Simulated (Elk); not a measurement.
# AlP (F-43m): refractive index against wavelength

The refractive index of AlP (F-43m) below the direct gap (3.34 eV on the mesh) is read from one computed spectrum, n = √(Re ε).

The structure is cubic, space group F-43m (No. 216). Conventional cell: a = 5.451 Å, b = 5.451 Å, c = 5.451 Å, α = 90.00°, β = 90.00°, γ = 90.00°. Around P on site c lie 4 Al at 2.36 Å. Al on site a has 4 P at 2.36 Å as nearest neighbours.

Method: Elk 11.2.3 (patched build), PBE, independent particles, k-mesh 11×11×11, Lorentzian half width 0.15 eV.

Launch of the response step: `OMP_NUM_THREADS=4 elk`. The run took 14 s, its band step included, on 4 threads of Arm Neoverse V2 (shared host).

```tsv
wavelength (nm)	photon energy E (eV)	n
1550	0.800	2.9668
1310	0.946	2.9816
1064	1.165	3.0092
850	1.459	3.0575
700	1.771	3.1261
633	1.959	3.1777
532	2.331	?
```

In the single-oscillator model n² − 1 = E₀E_d/(E₀² − E²), so 1/(n² − 1) = E₀/E_d − E²/(E₀E_d) is linear in E².

Working, on the rows shown:

| x = E² (eV²) | y = 1/(n² − 1) |
| --- | --- |
| 0.639837 | 0.128174 |
| 0.895757 | 0.126744 |
| 1.35784 | 0.124142 |
| 2.12762 | 0.119785 |
| 3.13716 | 0.113993 |
| 3.83641 | 0.109917 |

Means: x̄ = 1.9991, ȳ = 0.12046. Σ(x − x̄)(y − ȳ) = -0.0466, Σ(x − x̄)² = 8.164. Slope = -0.0466 / 8.164 = -0.005708; intercept = ȳ − slope · x̄ = 0.13187. Turned back into n, the line misses the rows shown by at most 0.00071.

Predict the last column of the withheld row from the fit.

At x = 5.4314 the line gives y = 0.10087, that is 3.3036. The run gave 3.3103, so the extrapolation is off by 0.0067, 1.9 % of the range in the table.

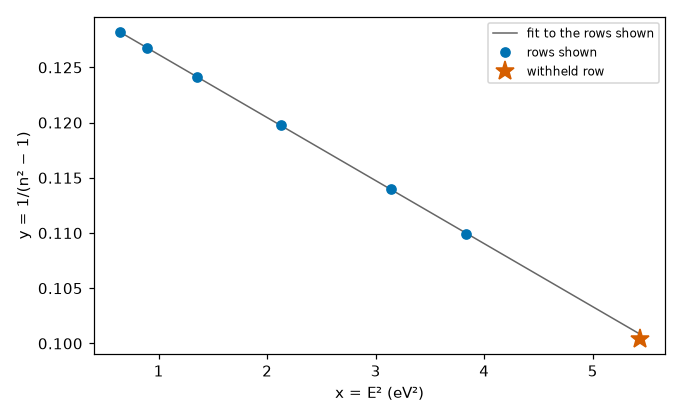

Refitted with all rows, the slope is -0.00578 and the intercept 0.13199. These give E₀ = √(intercept/−slope) = 4.78 eV and E_d = E₀/intercept = 36.2 eV; E₀ is 1.4 times the direct gap. The electronic limit at long wavelengths, without lattice vibrations, is n = √(1 + 1/intercept) = 2.929. The cell comes from an older database entry, whose edges can be off by a per cent or so. Excitons are left out and so are local fields; PBE gaps are as a rule too small. The values come from a sum over the points of one k-mesh and carry its error, which grows as the direct gap shrinks.

[Logs are printed without paths, hosts, clocks, repeated set-up lines and the standing remarks that a program may print on its own settings, such as how far it seeks lower states.]
